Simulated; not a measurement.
BaTiO3: single-point calculation

BaTiO3 (Amm2, 10 atoms in the cell), computed with DFT PBE+U, scalar-relativistic, plane waves, PAW, Ueff = 4 eV on Ti d, no spin polarisation.

The structure derives from a Materials Project entry. It belongs to a series of runs on one base structure; here: band edges sought over the zone.

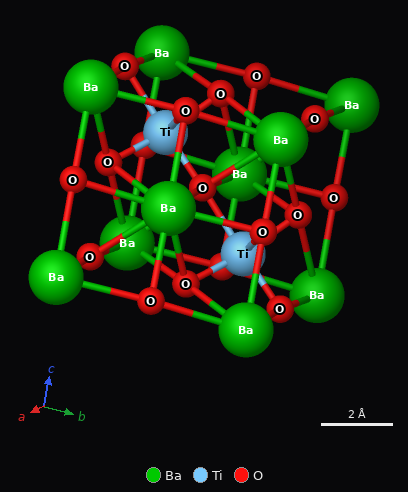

Fig. 1: The input geometry (ball-and-stick view of the cell of the calculation, seen slightly off an axis). An atom can appear more than once, as a periodic image.

**Input**
```yaml
crystal:
  lattice:
    - [4.0071819342, -2.8735950341, -2.8869812437]
    - [-4.0071819342, -2.8735950341, 2.8869812437]
    - [-4.0071819342, 2.8735950341, -2.8869812437]
  atoms:
    - { symbol: Ba, position: [0.9951708195, 0.0, 0.9951708195] }
    - { symbol: Ba, position: [0.9951708195, 0.5, 0.4951708195] }
    - { symbol: Ti, position: [0.4833404895, 0.25, 0.7333404895] }
    - { symbol: Ti, position: [0.4833404895, 0.75, 0.2333404895] }
    - { symbol: O, position: [0.0203293535, 0.005423183, 0.5149061705] }
    - { symbol: O, position: [0.0203293535, 0.505423183, 0.0149061705] }
    - { symbol: O, position: [0.5094829875, 0.494576817, 0.5149061705] }
    - { symbol: O, position: [0.5094829875, 0.994576817, 0.0149061705] }
    - { symbol: O, position: [0.51177635, 0.0, 0.51177635] }
    - { symbol: O, position: [0.51177635, 0.5, 0.01177635] }
basis:
  ecutwfc: 420
kpoints:
  mp_grid: { grid: [8, 8, 8] }
  band_path: { path: [VBM, CBM], npoints: 2 }
hamiltonian:
  xc: pbe
  hubbard: { sites: [{ species: Ti, l: d, u_eff: 4.0 }] }
scf:
  occupations: { method: gaussian, width: 0.01 }
output:
  forces: true
  stress: true
  eigenvalues: true
checkpoint:
  read: start.run
  write: ck
  compress: false
  write_wavefunctions: false
  write_every: 100000
```

Launched with:
```bash
dft run input.yaml --threads 2 --pin off --max-ram 5120MiB --backend cpu --events-out ev --progress --plain --runs-dir out
```

**Output**
```
Ba: projections on atomic orbitals take those of the free atom [Kr 4d10] 5s2 5p6 6s2, of charge +0.00 (hamiltonian.pseudopotentials.projection_atoms); the dataset's partial waves leave at most 9.7e-6 of an orbital's norm unspanned inside its sphere
Ti: projections on atomic orbitals take those of the free atom [Ne] 3s2 3p6 3d2 4s2, of charge +0.00 (hamiltonian.pseudopotentials.projection_atoms); the dataset's partial waves leave at most 4.1e-7 of an orbital's norm unspanned inside its sphere
O: projections on atomic orbitals take those of the free atom [He] 2s2 2p4, of charge +0.00 (hamiltonian.pseudopotentials.projection_atoms); the dataset's partial waves leave at most 1.9e-8 of an orbital's norm unspanned inside its sphere
Engine: dft, aarch64-unknown-linux-gnu
Pseudopotentials: kind: paw
Pseudopotential: Ba, paw, valence charge 10, recommended cutoff 420 eV (normal), Ba.paw
Pseudopotential: Ti, paw, valence charge 12, recommended cutoff 420 eV (normal), Ti.paw
Pseudopotential: O, paw, valence charge 6, recommended cutoff 420 eV (normal), O.paw
Functional definition: PBE
  parameter kappa = 0.804
  parameter beta = 0.06672455060314922
  exchange = pbe_x(kappa = kappa, mu = beta*pi^2/3)
  correlation = pbe_c(beta = beta)
Crystal: 10 atoms, lattice volume = 132.975 Å³
Basis set: ecut = 420 eV, 2661 PW (Γ), exchange–correlation on 80×80×80 points (8 copies of the dense FFT grid, shifted against one another)
Bands: 50, of which v1, the nominal top of the filled ones, is band 40 counted from 1 (39 counted from 0)
Symmetry: 8 space group operations
Space group: Amm2 (ITA 38), of the structure as read, at distance tolerance 5.1e-5 Å
k-points: 95 of 512 (time reversal used)
Non-local potential: Ba, projectors of the file, l = 0: 3, l = 1: 2, l = 2: 2, l = 3: 2
Non-local potential: Ti, projectors of the file, l = 0: 3, l = 1: 2, l = 2: 3, l = 3: 1
Non-local potential: O, projectors of the file, l = 0: 2, l = 1: 2, l = 2: 1
PAW form: soft (Blöchl's): semilocal exchange-correlation on the pseudo side does not see the compensation charge
PAW one-centre angular grid: Ba, 194 points (default); XC on 64 Gauss nodes
PAW one-centre angular grid: Ti, 590 points (default); XC on 64 Gauss nodes
PAW one-centre angular grid: O, 110 points (default); XC on 64 Gauss nodes
Initial density: read from a saved state, or passed on in memory by an earlier SCF of this step, an earlier step, the calling program or the single point that the run made first
Initial wavefunctions: pseudopotential atomic-orbital guess
Functional: x = pbe(κ = 0.804, μ = 0.2195149727645171), c = pbe(β = 0.06672455060314922)
iter 1 solved again at ethr=8.53e-8 eV; its pass at ethr=3.10e-3 eV (dr2=6.82e-5 eV) is discarded
SCF iter   1: F=—  HF=-20312.262301 eV  |F-HF|=—  |Δ(HF+E_count)|=         —  Δρ=7.56e-7  dr2=7.67e-10  ethr=8.53e-8  ⟨swp⟩=3.6  Hψ=34822  notcnv=0
eigensolver tolerance schedule: the retry pair's looser diagonalisation over-reported the residual by 88999.07 of it (diagonalisation noise at an unbounded share of the residual, at the tolerance the schedule requests for it); recorded, not acted on — ethr = c·dr2/N_el stays at c = 1.0e-1
preconditioner: auto → Resta (q_TF=auto, 2.507 Å⁻¹)  ε∞=5.7  [insulator: Δε(μ)=2.521 eV  Ē_g=11.915 eV  σ=0.010 eV  W_gap=1.00  n_scr=26 (ndim 8)  ℏωp=25.8 eV  f_vac=0.000  D(μ)=0.00/eV (n_scr^D=0)  ε∞_Penn≈5.7]
SCF iter   2: F=-20312.262301 eV  HF=-20312.262301 eV  |F-HF|=3.89e-10  |Δ(HF+E_count)|=   4.89e-8  Δρ=5.94e-7  dr2=4.75e-10  ethr=1.00e-12  ⟨swp⟩=8.3  Hψ=19830  notcnv=0
SCF 1 converged in 2 iterations: F = -20312.262301 eV  dr2 = 4.75e-10
  greatest PAW one-centre occupation: 0.999 electrons in one spin orbital (limit 2), on the Ti atom at site 3 (counted from 0), in its partial waves of l = 0
NSCF: frozen V_eff on 46 k-points
NSCF: frozen V_eff on 46 k-points
NSCF: frozen V_eff on 46 k-points
NSCF: frozen V_eff on 46 k-points
NSCF: frozen V_eff on 12 k-points
NSCF: frozen V_eff on 4 k-points
NSCF: frozen V_eff on 4 k-points
NSCF: frozen V_eff on 4 k-points
NSCF: frozen V_eff on 4 k-points
NSCF: frozen V_eff on 3 k-points
SCF converged after 2 iterations
Free energy (F): -20312.262301 eV
Harris-Foulkes:  -20312.262301 eV  (|F-HF|=3.89e-10)
Internal energy: -20312.262301 eV  (E = F + TS)
E sigma→0 (E₀):  -20312.262301 eV
Fermi energy:    11.237392 eV
--- Per-component energies (eV) ---
  E_band       = -324.870721
  E_kinetic    = 1935.444308
  E_local      = -4302.073191  (includes V_loc(G=0)·N_el)
  E_nonlocal   = 404.267831
  E_hartree    = 1669.603863
  E_xc         = -982.204821
  E_vxc        = -1091.161059  (∫ρ·V_xc dr)
  E_hubbard    = 6.746512  (on-site DFT+U / exact-exchange correction)
  E_vhub       = 4.706742  (the Hubbard potential's part of the band-sum identity)
  E_paw        = -13487.336080  (= ΣΔE_a)
  E_vpaw       = -615.277565  (= ΣTr[D̂ρ^β])
  E_aug_tail   = 0.014845  (compensation charges beyond the density's cutoff)
  E_ewald      = -5556.725568
  E_smearing   = -0.000000  (= −TS)
  E_closure    = 0.000000  (closes the sum)
  Σ components = -20312.262301   (vs F -20312.262301, Δ=0.00e0)
--- Forces (eV/Å), atoms counted from 1 ---
  atom   1  Ba    -0.00000000     0.00000000    -0.00098891
  atom   2  Ba    -0.00000000     0.00000000    -0.00098891
  atom   3  Ti    -0.00000000    -0.00000000    -0.00194289
  atom   4  Ti    -0.00000000    -0.00000000    -0.00194289
  atom   5  O      0.00000000    -0.00168151     0.00050361
  atom   6  O      0.00000000    -0.00168151     0.00050361
  atom   7  O      0.00000000     0.00168151     0.00050361
  atom   8  O      0.00000000     0.00168151     0.00050361
  atom   9  O     -0.00000000     0.00000000     0.00192553
  atom  10  O     -0.00000000     0.00000000     0.00192553
  max |Σ_I F_I| component: 1.87e-6 eV/Å
--- Stress (GPa, compression-positive) ---
        0.013224       0.000000       0.000000
        0.000000       0.011080      -0.000000
        0.000000      -0.000000       0.012241
  P = ⅓ Tr σ = 0.0122 GPa (0.122 kbar)
--- Band table (eV; the first three rows and the last of 95) ---
  k-point 0: bands = ["-47.6066", "-47.6047", "-23.8391", "-23.8289", "-23.8087", "-23.8017", "-23.7983", "-23.7636", "-14.8458", "-14.6218", "-6.8456", "-6.0961", "-6.0432", "-6.0325", "-6.0203", "-5.9269", "-0.6720", "-0.6031", "-0.5940", "-0.0391", "-0.0387", "-0.0083", "5.4751", "6.3447", "6.3619", "7.5715", "7.5786", "7.6171", "7.7072", "7.7322", "7.7513", "8.6779", "8.7253", "8.8679", "9.5195", "9.5418", "9.5617", "9.8254", "9.9586", "9.9770", "12.4977", "12.6446", "12.6875", "13.8907", "13.9431", "14.2235", "14.2301", "14.3238", "14.9459", "15.1386"]
  k-point 1: bands = ["-47.6065", "-47.6048", "-23.8380", "-23.8277", "-23.8099", "-23.8003", "-23.7995", "-23.7650", "-14.8348", "-14.6268", "-6.8427", "-6.0976", "-6.0865", "-6.0440", "-6.0279", "-5.9490", "-0.6144", "-0.5584", "-0.4943", "-0.0329", "-0.0215", "0.0390", "5.5633", "6.3934", "6.4066", "7.4445", "7.5313", "7.5645", "7.6031", "7.7003", "7.7396", "8.5294", "8.5958", "8.8835", "9.2436", "9.4903", "9.5612", "9.7357", "9.8617", "9.9155", "12.6153", "12.6692", "12.7714", "14.0734", "14.0881", "14.1614", "14.1868", "14.2654", "15.1553", "15.3410"]
  k-point 2: bands = ["-47.6063", "-47.6050", "-23.8348", "-23.8244", "-23.8134", "-23.8027", "-23.7962", "-23.7692", "-14.8043", "-14.6429", "-6.8225", "-6.2483", "-6.1002", "-6.0472", "-6.0445", "-5.9799", "-0.4869", "-0.4392", "-0.2164", "-0.0291", "-0.0284", "0.1893", "5.8001", "6.5299", "6.5357", "7.0823", "7.3267", "7.4094", "7.4195", "7.6859", "7.7247", "8.2168", "8.2707", "8.7179", "8.9747", "9.3442", "9.4446", "9.5098", "9.6363", "9.7731", "12.8188", "12.8856", "12.9673", "13.9892", "14.0475", "14.0975", "14.4755", "14.5238", "15.7116", "15.8791"]
  k-point 94: bands = ["-47.6051", "-47.6049", "-23.8412", "-23.8310", "-23.8069", "-23.8057", "-23.7966", "-23.7608", "-14.7380", "-14.6709", "-6.9875", "-6.3872", "-6.1856", "-6.1808", "-6.0666", "-5.8782", "-0.0468", "-0.0419", "0.1341", "0.1447", "0.2916", "0.3111", "5.7628", "6.0503", "6.2537", "6.3558", "7.2158", "7.2385", "7.5406", "7.5623", "7.8759", "8.0003", "8.1965", "8.3968", "8.5010", "8.8872", "8.9432", "9.0548", "9.1122", "9.7826", "12.7605", "13.7494", "13.7791", "13.8164", "13.8671", "13.9122", "14.0067", "14.6548", "15.4562", "17.0892"]
Occupation matrices written to [file]
```

**Key numbers**

| quantity | value |
| --- | --- |
| outcome | converged |
| space group (tolerance 0.01 Å) | Amm2 (38) |
| electrons treated | 80 |
| free energy | −20312.2623 eV |
| Fermi energy | 11.237 eV |
| gap on the k-point mesh | 2.52 eV |
| gap on the band path | 2.52 eV |
| pressure | 0.01 GPa |
| largest force (length of the vector) | 0.002 eV/Å |
| hardware | 2 threads of Arm Neoverse V1, 24 GiB of memory available, shared host |
| wall time | 77 s (CPU time 2.5 min) |
| peak memory | 1 GiB |
